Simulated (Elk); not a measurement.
# Cost against accuracy in the optics of AgCl (Chlorargyrite)

How far do the settings move the optical read-outs of AgCl (Chlorargyrite)? The cell comes from an older database entry, whose edges can differ from later determinations, mostly by under a per cent.

Program: Elk 11.2.3 (patched build). Level of theory: DFT, LDA, all-electron APW+lo, Dirac cores, scalar-relativistic bands, independent-particle optical response without local fields. Results are calculated unless marked as measured.

The database entry behind the starting cell differs from later determinations by our own check (an axis about 1.4 % short against later determinations), so it need not match the best structure at ambient conditions.

## 1. Starting point

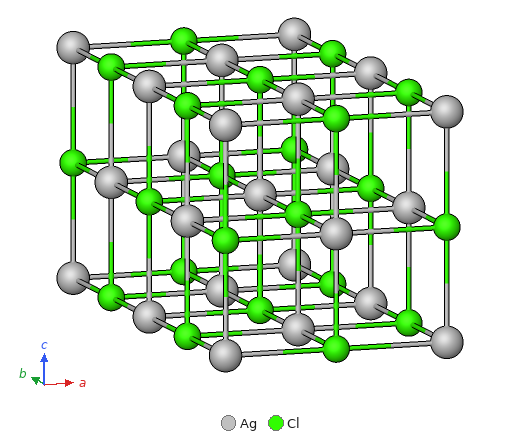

The cell as given, slightly off an axis (silver light grey, chlorine green). 1×2×1 cells are drawn. This picture shows the conventional cell, with its axes. Some periodic images of atoms are drawn too.

## 2. Ground state

The self-consistent density comes first; it also tells whether there is a gap, which decides the occupations and the need for a Drude term.

This step: DFT, LDA, all-electron APW+lo, Dirac cores, scalar-relativistic bands, ground state (Elk 11.2.3 (patched build)).

Contents of elk.in:

```
tasks
  0
  120

xctype
  3

nempty
  12

lorbcnd
  .true.

rgkmax
  7.0

swidth
  0.0018375

maxscl
  100

epsengy
  1e-05

sppath
  './'

avec
  0.000000000000 5.168400950851 5.168400950851
  5.168400950851 0.000000000000 5.168400950851
  5.168400950851 5.168400950851 0.000000000000

atoms
  2
  'Ag.in'
  1
  0.000000000000 0.000000000000 0.000000000000   0.000 0.000 0.000
  'Cl.in'
  1
  0.500000000000 0.500000000000 0.500000000000   0.000 0.000 0.000

ngridk
  10 10 10
```

Run with:

```sh
OMP_NUM_THREADS=4 elk
```

Numbers of over 12 decimals in the logs are rounded to 6 here.

Output:

```text
┌─────────────────────────┐
│ Elk code version 11.2.3 │
└─────────────────────────┘

All units are atomic (Hartree, Bohr, etc.)

┌─────────────────────────────────────────────────┐
│ Ground-state run starting from atomic densities │
└─────────────────────────────────────────────────┘

Lattice vectors :
   0.000000000       5.168400951       5.168400951
   5.168400951       0.000000000       5.168400951
   5.168400951       5.168400951       0.000000000

Reciprocal lattice vectors :
 -0.6078461566      0.6078461566      0.6078461566
[...]
Charges :
 core                        :    38.00000000
 valence                     :    26.00000000
 interstitial                :    2.588856952
 muffin-tins (core leakage)
  species : 1 (Ag)
   atom 1                    :    45.80870520     ( -0.5336275180E-05)
  species : 2 (Cl)
   atom 1                    :    15.60243784     (  0.7520507461E-05)
 total in muffin-tins        :    61.41114305
 total calculated charge     :    63.99970592
 total charge                :    64.00000000
 error                       :   0.2940839349E-03

┌──────────────────────────────┐
│ Self-consistent loop stopped │
└──────────────────────────────┘

Wrote STATE.OUT
[key lines of the parts left out:]
total energy                :     -5772.6622082506
```

It took 6.6 s on 4 threads of Arm Neoverse V1, shared host; peak memory 0.08 GiB.

This step gave:

| Property | Result |
| --- | --- |
| total energy | -5773 Ha |
| Fermi energy | 3.361 eV |
| DOS at the Fermi level | 0.001048 states/eV/cell |
| gap on the k-mesh | 0.6034 eV |
| direct gap on the mesh | 3.006 eV |

There is a gap, 0.60 eV on this mesh (points off the mesh can give less), so no carriers' term is needed.

## 3. Independent particles

With the density converged, the vertical transitions are summed over the zone.

This step: DFT, LDA, all-electron APW+lo, Dirac cores, scalar-relativistic bands, independent-particle optical response without local fields (Elk 11.2.3 (patched build)).

elk.in: that of step 2 with these lines changed.

```diff
@@ -1,4 +1,6 @@
 tasks
-  0
-  120
+  121
+
+optcomp
+  1 1
 
@@ -17,9 +19,7 @@
 swidth
-  0.0018375
+  0.0055124
 
-maxscl
-  100
-
-epsengy
-  1e-05
+wplot
+  400 100 0
+  0.0 0.58799
```

Run with:

```sh
OMP_NUM_THREADS=4 elk
```

Output:

```text
┌─────────────────────────────────┐
│ Elk code version 11.2.3 started │
└─────────────────────────────────┘

┌────────────────────┐
│ Current task : 121 │
└────────────────────┘

Info(dielectric):
 dielectric tensor written to EPSILON_ij.OUT
 optical conductivity written to SIGMA_ij.OUT
 for components
  i = 1, j = 1

┌──────────────────┐
│ Elk code stopped │
└──────────────────┘
```

Wall time 1.4 s (4 threads); peak memory 0.03 GiB; 5.4 s of CPU time.

Read-outs, printed or worked out from the files:

```
electronic dielectric constant ε∞, mean over x, y and z (by symmetry where fewer were run) : 5.683
main peak of Im epsilon, first axis                                                        : 4.625 eV
```

Values under the direct gap are tails of Lorentzian lines. Im ε, E ∥ x against photon energy; read off at these points:

```
photon energy (eV)  Im ε, E ∥ x
               0.0            0
               1.0       0.0547
               2.0        0.174
               3.0         2.51
               4.0         5.19
               4.6         8.42
               5.0         7.06
               6.0         4.65
               7.0         3.40
               8.0         5.07
               8.2         5.56
               9.0         4.41
              10.0         4.43
              11.0         2.43
              12.0         2.88
              13.0         1.79
              14.0         1.03
              15.0        0.934
```

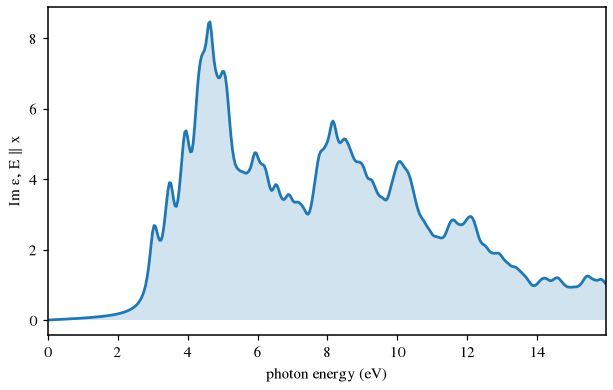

Im ε, E ∥ x against photon energy.

The most distinct maxima of the Im ε, E ∥ x lie at 4.64, 8.16 and 10.08 eV, the highest at 4.64 eV. 

## 4. RPA with local fields

Local fields let the induced charge screen the field inside the cell, which as a rule lowers ε, most along directions where the density is uneven.

This step: DFT, LDA, all-electron APW+lo, Dirac cores, scalar-relativistic bands, RPA, optical limit (Elk 11.2.3 (patched build)).

elk.in: that of step 3 with these lines changed.

```diff
@@ -1,3 +1,9 @@
 tasks
-  121
+  320
+
+fxctype
+  1
+
+gmaxrf
+  2.0
```

Run with:

```sh
OMP_NUM_THREADS=4 elk
```

Output:

```text
┌─────────────────────────────────┐
│ Elk code version 11.2.3 started │
└─────────────────────────────────┘

┌────────────────────┐
│ Current task : 320 │
└────────────────────┘

Info(tddftlr):
 Dielectric tensor written to EPSILON_TDDFT_ij.OUT
 Inverse written to EPSINV_TDDFT_ij.OUT
 Macroscopic part written to EPSM_TDDFT_ij.OUT
 for components
  i = 1, j = 1

 Faraday angle parameters Δδ and Δβ written to FARADAY.OUT
 MOKE Kerr angle written to KERR_TDDFT.OUT
 Magnetic linear dichroism (MLD) spectrum written to MLD.OUT

 Note that the q-vector is zero and therefore the head of the
 tensor is a 3 × 3 matrix and the wings are 3 × ngrf matrices

┌──────────────────┐
│ Elk code stopped │
└──────────────────┘
```

The job ended after 1.8 min (4 threads; peak memory 0.05 GiB).

This step gave:

- electronic dielectric constant ε∞, mean over x, y and z (by symmetry where fewer were run): 5.379
- main peak of Im epsilon, first axis: 4.627 eV

The runs together. Table of Im ε by photon energy; read off at these points:

```
photon energy (eV)  base run  RPA with local fields
               0.0         0                      -
               1.0    0.0547                 0.0538
               2.0     0.174                  0.173
               3.0      2.51                   2.58
               4.0      5.19                   5.35
               4.6      8.42                   8.17
               5.0      7.06                   6.83
               6.0      4.65                   4.29
               7.0      3.40                   3.03
               8.0      5.07                   4.19
               8.2      5.56                   4.61
               9.0      4.41                   3.68
              10.0      4.43                   3.27
              11.0      2.43                   1.97
              12.0      2.88                   2.09
              13.0      1.79                   1.86
              14.0      1.03                   1.15
              15.0     0.934                  0.859
```

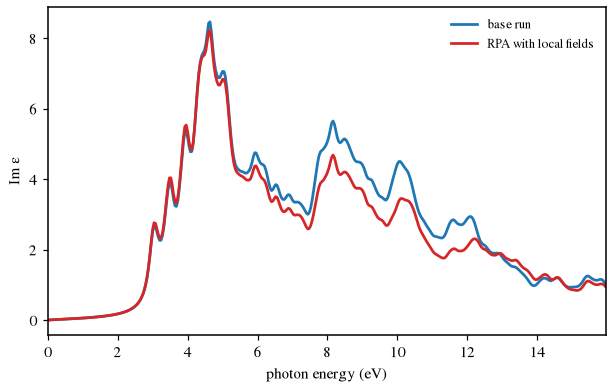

Im ε, plotted against photon energy.

ε∞ goes from 5.68 to 5.38 and the main peak stays at 4.63 eV, at 15 times the base run's time with the bands' step included (this step alone took 1.8 min, against 1.4 s).

## 5. Bootstrap kernel

A long-range kernel whose strength is iterated with ε.

This step: DFT, LDA, all-electron APW+lo, Dirac cores, scalar-relativistic bands, linear-response TDDFT with the bootstrap kernel, optical limit (Elk 11.2.3 (patched build)).

elk.in: that of step 4 with these lines changed.

```diff
@@ -4,3 +4,3 @@
 fxctype
-  1
+  210
```

Run with:

```sh
OMP_NUM_THREADS=4 elk
```

Output:

```text
┌─────────────────────────────────┐
│ Elk code version 11.2.3 started │
└─────────────────────────────────┘

┌────────────────────┐
│ Current task : 320 │
└────────────────────┘
Info(tddftlr): done 10 bootstrap iterations
 head of matrix v⁻¹⸍² f_xc v⁻¹⸍² :   0.1514782405
  multiplied by -4π gives α :   -1.903531710

Info(tddftlr):
 Dielectric tensor written to EPSILON_TDDFT_ij.OUT
 Inverse written to EPSINV_TDDFT_ij.OUT
 Macroscopic part written to EPSM_TDDFT_ij.OUT
 for components
  i = 1, j = 1

 Faraday angle parameters Δδ and Δβ written to FARADAY.OUT
 MOKE Kerr angle written to KERR_TDDFT.OUT
 Magnetic linear dichroism (MLD) spectrum written to MLD.OUT

 Note that the q-vector is zero and therefore the head of the
 tensor is a 3 × 3 matrix and the wings are 3 × ngrf matrices

┌──────────────────┐
│ Elk code stopped │
└──────────────────┘
```

It took 1.8 min on 4 threads; peak memory 0.05 GiB.

This step gave:

```
electronic dielectric constant ε∞, mean over x, y and z (by symmetry where fewer were run) : 6.117
main peak of Im epsilon, first axis                                                        : 4.344 eV
```

The Im ε has structure finer than the step of the table below, so its rows give means over 1 eV, whole bins alone (the curve runs from 0.0400 to 16.0 eV). Peaks (eV: height): RPA with local fields 4.6: 8.23, 8.2: 4.68; bootstrap kernel 3.5: 6.49, 3.9: 8.42, 4.4: 9.99, 8.1: 4.80.

The runs together. The Im ε by photon energy; means over each step:

```
photon energy (eV)  RPA with local fields  bootstrap kernel
                 1                 0.0560            0.0781
                 2                  0.195             0.292
                 3                   1.97              3.31
                 4                   5.21              7.72
                 5                   6.31              6.56
                 6                   3.95              4.01
                 7                   3.03              3.12
                 8                   3.95              4.14
                 9                   3.56              3.41
                10                   3.11              3.00
                11                   2.13              1.98
                12                   2.09              2.01
                13                   1.80              1.69
                14                   1.29              1.20
                15                  0.990             0.945
```

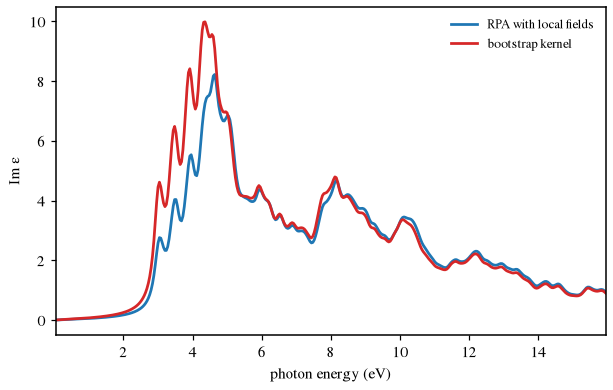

Im ε, plotted against photon energy.

Against “RPA with local fields”: ε∞ goes from 5.38 to 6.12 and the main peak goes from 4.63 to 4.34 eV, at about the same cost with the bands' step included (this step alone took 1.8 min, against 1.8 min).

## 6. Ground state with PBE

The potential changes, so the ground state is converged anew from the last density.

This step: DFT, PBE, all-electron APW+lo, Dirac cores, scalar-relativistic bands, ground state (Elk 11.2.3 (patched build)).

elk.in: that of step 5 with these lines changed.

```diff
@@ -1,15 +1,7 @@
 tasks
-  320
-
-fxctype
-  210
-
-gmaxrf
-  2.0
-
-optcomp
-  1 1
+  1
+  120
 
 xctype
-  3
+  20
 
@@ -25,7 +17,9 @@
 swidth
-  0.0055124
+  0.0018375
 
-wplot
-  400 100 0
-  0.0 0.58799
+maxscl
+  100
+
+epsengy
+  1e-05
```

Run with:

```sh
OMP_NUM_THREADS=4 elk
```

Output:

```text
clear             :     -638.22344422821
 electron-nuclear            :     -12744.422159847
 Hartree                     :      1762.5449866180
 Madelung                    :     -7002.7895448764
 xc potential                :     -228.77464091869
 exchange                    :     -174.39241120910
 correlation                 :     -3.182553
 electron entropic           :    -0.70286476519457E-06
 total energy                :     -5777.2836346476

Density of states at Fermi energy :   0.2757629068E-01
 (states/Hartree/unit cell)

[...]
Charges :
 core                        :    38.00000000
 valence                     :    26.00000000
 interstitial                :    2.546446019
 muffin-tins (core leakage)
  species : 1 (Ag)
   atom 1                    :    45.80642039     ( -0.3322551407E-06)
  species : 2 (Cl)
   atom 1                    :    15.64713359     (  0.1502849085E-04)
 total in muffin-tins        :    61.45355398
 total calculated charge     :    63.99969155
 total charge                :    64.00000000
 error                       :   0.3084456068E-03

┌──────────────────────────────┐
│ Self-consistent loop stopped │
└──────────────────────────────┘

Wrote STATE.OUT
[key lines of the parts left out:]
total energy                :     -5778.8299363901
```

Wall time 9.2 s (4 threads); peak memory 0.08 GiB.

Numbers from this step:

- total energy: -5779 Ha
- Fermi energy: 3.770 eV
- DOS at the Fermi level: 6.59e-5 states/eV/cell
- gap on the k-mesh: 0.8833 eV
- direct gap on the mesh: 3.241 eV

With PBE the gap on the mesh is 0.88 eV, against 0.60 eV in the first ground state.

## 7. Functional PBE

Another local or semilocal functional on the same cell shows how much of the result is the choice of functional.

This step: DFT, PBE, all-electron APW+lo, Dirac cores, scalar-relativistic bands, independent-particle optical response without local fields (Elk 11.2.3 (patched build)).

elk.in: that of step 6 with these lines changed.

```diff
@@ -1,4 +1,6 @@
 tasks
-  1
-  120
+  121
+
+optcomp
+  1 1
 
@@ -17,9 +19,7 @@
 swidth
-  0.0018375
+  0.0055124
 
-maxscl
-  100
-
-epsengy
-  1e-05
+wplot
+  400 100 0
+  0.0 0.58799
```

Run with:

```sh
OMP_NUM_THREADS=4 elk
```

Output:

```text
┌─────────────────────────────────┐
│ Elk code version 11.2.3 started │
└─────────────────────────────────┘

Info(readinput): the functional depends on the density's gradient
 muffin-tin radial points multiplied by    2.00000
 (not where nrmtscf is given)

┌────────────────────┐
│ Current task : 121 │
└────────────────────┘

Info(dielectric):
 dielectric tensor written to EPSILON_ij.OUT
 optical conductivity written to SIGMA_ij.OUT
 for components
  i = 1, j = 1

┌──────────────────┐
│ Elk code stopped │
└──────────────────┘
```

The job ended after 1.5 s (4 threads; peak memory 0.03 GiB; 5.8 s of CPU time).

Numbers from this step:

| Item | Value |
| --- | --- |
| electronic dielectric constant ε∞, mean over x, y and z (by symmetry where fewer were run) | 5.243 |
| main peak of Im epsilon, first axis | 4.809 eV |

The runs together. The Im ε by photon energy; read off at these points:

```
photon energy (eV)  base run  functional PBE
               0.0         0               0
               1.0    0.0547          0.0421
               2.0     0.174           0.122
               3.0      2.51           0.764
               4.0      5.19            3.49
               4.6      8.42            6.86
               4.8      7.09            7.71
               5.0      7.06            6.38
               6.0      4.65            4.05
               7.0      3.40            3.29
               8.0      5.07            4.66
               8.2      5.56            4.98
               8.4      5.06            5.34
               9.0      4.41            4.48
              10.0      4.43            3.83
              11.0      2.43            2.66
              12.0      2.88            2.71
              13.0      1.79            1.93
              14.0      1.03            1.01
              15.0     0.934           0.928
```

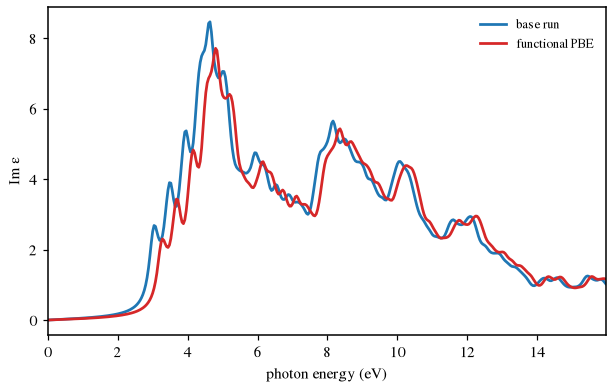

Im ε against photon energy.

ε∞ goes from 5.68 to 5.24 and the main peak goes from 4.63 to 4.81 eV, at 1.3 times the base run's time with the bands' step included (this step alone took 1.5 s, against 1.4 s).

## 8. Ground state with TB-mBJ

This step: DFT, mBJ, all-electron APW+lo, Dirac cores, scalar-relativistic bands, ground state (Elk 11.2.3 (patched build)).

elk.in: that of step 7 with these lines changed.

```diff
@@ -1,9 +1,10 @@
 tasks
-  121
-
-optcomp
-  1 1
+  1
+  120
 
 xctype
-  20
+  100 208 12
+
+metagga
+  .true.
 
@@ -19,7 +20,9 @@
 swidth
-  0.0055124
+  0.0018375
 
-wplot
-  400 100 0
-  0.0 0.58799
+maxscl
+  100
+
+epsengy
+  1e-05
```

Run with:

```sh
OMP_NUM_THREADS=4 elk
```

Output:

```text
     1763.7894347130
 Madelung                    :     -7007.5829325567
 xc potential                :     -233.86735066456
 exchange                    :      0.000000
 correlation                 :      0.000000
 electron entropic           :    -0.51417512987503E-07
 total energy                :     -5598.9431405879

Density of states at Fermi energy :   0.1453646473E-02
 (states/Hartree/unit cell)

Estimated indirect band gap :   0.3323322115E-01
 from k-point 6 to k-point 1
Estimated direct band gap   :   0.1197190445
[...]
valence                     :    26.00000000
 interstitial                :    2.290096510
 muffin-tins (core leakage)
  species : 1 (Ag)
   atom 1                    :    45.80555345     ( -0.3221369838E-07)
  species : 2 (Cl)
   atom 1                    :    15.90435004     (  0.1479972335E-04)
 total in muffin-tins        :    61.70990349
 total calculated charge     :    63.99969858
 total charge                :    64.00000000
 error                       :   0.3014202113E-03

Tran-Blaha '09 constant c :    1.352896568

┌──────────────────────────────┐
│ Self-consistent loop stopped │
└──────────────────────────────┘

Wrote STATE.OUT
[key lines of the parts left out:]
total energy                :     -5600.5565429399
```

Elapsed: 41 s, on 4 threads; peak memory 0.16 GiB.

Read-outs, printed or worked out from the files:

```
Fermi energy           : 5.175 eV
DOS at the Fermi level : 2.00e-9 states/eV/cell
gap on the k-mesh      : 3.072 eV
direct gap on the mesh : 5.000 eV
```

With TB-mBJ the gap on the mesh is 3.07 eV, against 0.60 eV in the first ground state.

## 9. Functional TB-mBJ

The TB-mBJ potential is a meta-GGA potential fitted to gaps; it has no energy functional, so it serves for bands and spectra only.

This step: DFT, mBJ, all-electron APW+lo, Dirac cores, scalar-relativistic bands, independent-particle optical response without local fields (Elk 11.2.3 (patched build)).

elk.in: that of step 8 with these lines changed.

```diff
@@ -1,4 +1,6 @@
 tasks
-  1
-  120
+  121
+
+optcomp
+  1 1
 
@@ -20,9 +22,7 @@
 swidth
-  0.0018375
+  0.0055124
 
-maxscl
-  100
-
-epsengy
-  1e-05
+wplot
+  400 100 0
+  0.0 0.58799
```

Run with:

```sh
OMP_NUM_THREADS=4 elk
```

Output:

```text
┌─────────────────────────────────┐
│ Elk code version 11.2.3 started │
└─────────────────────────────────┘

Info(readinput): parameters set by metagga option
 lmaxi : 2
 gmaxvr :    16.00000000
 nrmtscf :    3.000000000
 msmgmt : 4
 epspot :    1000000.000
 epsengy :   0.1000000000E-05
 rminall :   0.1000000000E-04

┌────────────────────┐
│ Current task : 121 │
└────────────────────┘

Info(dielectric):
 dielectric tensor written to EPSILON_ij.OUT
 optical conductivity written to SIGMA_ij.OUT
 for components
  i = 1, j = 1

┌──────────────────┐
│ Elk code stopped │
└──────────────────┘
```

Elapsed: 1.6 s, on 4 threads; peak memory 0.05 GiB; 6.3 s of CPU time.

Numbers from this step:

| Item | Value |
| --- | --- |
| electronic dielectric constant ε∞, mean over x, y and z (by symmetry where fewer were run) | 3.382 |
| main peak of Im epsilon, first axis | 10.16 eV |

TB-mBJ gaps from this build of Elk lie 0.1 to 0.25 eV off published all-electron values in test cases.

The Im ε has structure finer than the step of the table below, so its rows give means over 1 eV, whole bins alone (the curve runs from 0 to 16.0 eV). Peaks (eV: height): base run 4.6: 8.47, 8.2: 5.65, 10.1: 4.50; functional TB-mBJ 6.5: 3.90, 10.2: 4.67, 12.4: 3.05.

The runs together. The Im ε by photon energy; means over each step:

```
photon energy (eV)  base run  functional TB-mBJ
                 1    0.0568            0.00944
                 2     0.195             0.0214
                 3      1.92             0.0411
                 4      5.16             0.0924
                 5      6.49              0.669
                 6      4.25               2.41
                 7      3.40               2.92
                 8      4.81               2.66
                 9      4.32               3.09
                10      3.96               4.52
                11      2.64               3.86
                12      2.67               2.76
                13      1.75               2.86
                14      1.14               2.32
                15      1.06               1.58
```

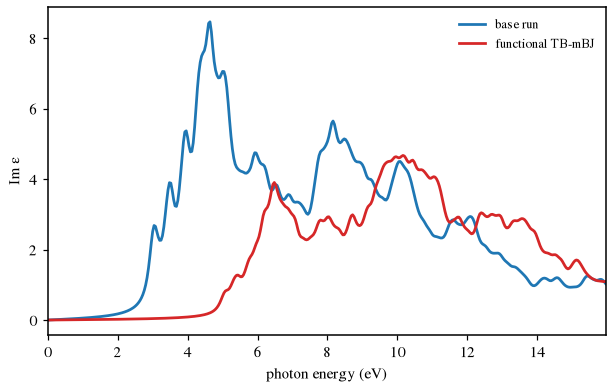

Im ε, plotted against photon energy.

ε∞ goes from 5.68 to 3.38 and the main peak, at 4.63 eV before, now lies at 10.2 eV, at 5.4 times the base run's time with the bands' step included (this step alone took 1.6 s, against 1.4 s).

[end of part 1 of 2]

[Machine, clock and banner lines and Python warnings are left out of the logs.]

[Logs are printed without paths, hosts, clocks, repeated set-up lines and the standing remarks that a program may print on its own settings, such as how far it seeks lower states.]

[Hosts, paths, dates, database ids (printed as entryN), source tags and the programs' standing remarks are cut or masked in the printed files.]
